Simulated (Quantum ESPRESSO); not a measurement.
# KCl: pressure against volume, fitted and tested on a withheld row

System: KCl, 1 K and 1 Cl in the cell, space group Fm-3m. From the study “KCl (Fm-3m): a volume series of phonon spectra”.

Method: DFT PBE+D3(BJ), scalar-relativistic, plane waves, GBRV ultrasoft pseudopotentials (Quantum ESPRESSO 7.5). Settings shared by all rows: cutoff 40 Ry, 6×6×6 k-mesh, fixed occupations, SCF threshold 1.00e-12 Ry. The printed pressures lie 0.65 GPa below −dE/dV of the same runs on average, in a series that spans 1.6 GPa: energy and stress disagree, as they do when the basis is incomplete, so the pressures are not converged, and volume, bulk modulus and expansion from the fit are rough. The supercell is 7.3 Å across at its narrowest and was not tested against a larger one: only its own wavevectors are exact, and acoustic branches between them, with the entropy at low temperature, can be off.

Each row is one run; the cell is scaled evenly and the fractional positions agree within 0.0002.

Results; the value marked ? is withheld (times on 8 MPI ranks of Intel Xeon Platinum 8259CL at 2.50GHz (Skylake/Cascade Lake), shared host):

```tsv
volume (Å³/atom)	pressure (GPa)	time
29.02	0.541	4.5 s
29.468	?	4.8 s
29.917	-0.139	5 s
30.366	-0.436	5.1 s
30.815	-0.713	5.5 s
31.413	-1.042	4.9 s
```

What pressure should the row at volume = 29.468 Å³/atom hold? Fit a suitable law to the other rows.

**Law.** The bulk modulus is B = −dP/d ln V, and it changes with volume, so the pressure is fitted as a parabola in u = ln(V/30.366). In symbols, P = c0 + c1 u + c2 u², with pressure in GPa.

**Fit.** Least squares on 5 rows gives c0 = -0.43761, c1 = -19.4318 and c2 = 47.3606.

```tsv
volume (Å³/atom)	u	computed	fit	computed − fit
29.02	-0.045338	0.541	0.5407	0.0003
29.917	-0.014897	-0.139	-0.1376	-0.0014
30.366	0	-0.436	-0.4376	0.0016
30.815	0.014678	-0.713	-0.7126	-0.0004
31.413	0.033898	-1.042	-1.0419	-0.0001
```

At V = 30.366, where u = 0, the slope gives B = −dP/d ln V = 19.4 GPa. The fit crosses zero pressure at u = -0.0214, V = 29.72 Å³/atom.

The printed pressures lie about 0.65 GPa under −dE/dV of the same runs, a sign of an unconverged basis, so the zero of this fit need not be the minimum of the energy.

**Prediction.** At volume = 29.468 Å³/atom, u = -0.030019, so the law predicts 0.1884 GPa. The computed value is 0.185 GPa, 0.0034 below the prediction. The row lies between fitted rows, so this is an interpolation. The miss is 3.5 times the rms residual of the fit, 0.0010.

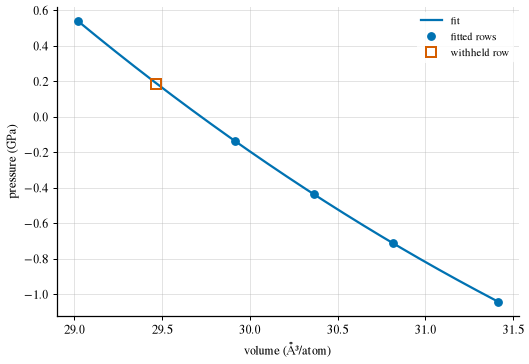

The rows, the fitted law and the withheld row.

[Logs are printed without paths, hosts, clocks, repeated set-up lines and the standing remarks that a program may print on its own settings, such as how far it seeks lower states.]

[Hosts, paths, dates, database ids (printed as entryN), source tags and the programs' standing remarks are cut or masked in the printed files.]

[A step with changed settings may run another functional than the one named; its input shows which.]
